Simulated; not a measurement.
# The crystal structure of Ti₅Al₁₁

Ti₅Al₁₁ in the tetragonal space group P4mm, a = 3.895 Å and c = 16.382 Å. This is the relaxed structure, by PBEsol.

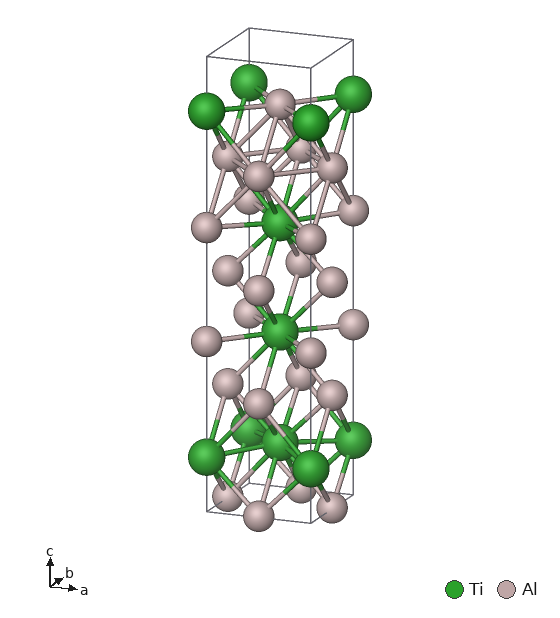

An atom on a face belongs half to this cell, one on an edge a quarter and one at a corner an eighth, since the neighbouring cells share it. That gives:

| element | place | drawn | share of each | atoms |
| --- | --- | --- | --- | --- |
| Ti | on an edge | 8 | 1/4 | 2 |
| Ti | inside | 3 | 1 | 3 |
| Al | on an edge | 8 | 1/4 | 2 |
| Al | on a face | 16 | 1/2 | 8 |
| Al | inside | 1 | 1 | 1 |

So the cell holds 5 Ti and 11 Al, which is one formula unit of Ti₅Al₁₁.

Its volume is 248.60 Å³ and the atoms in it weigh 536.13 u, so the density is 536.13 × 1.6605 / 248.60 = 3.58 g/cm³.

Whether Ti₅Al₁₁ takes this structure at room conditions isn't tested here.

The run (cell relaxation, PBEsol, Ti5Al11, 16 atoms, k-mesh 10×10×3, cutoff 420 eV) took 4.8 min on 1 thread of Arm Neoverse V2, shared host.
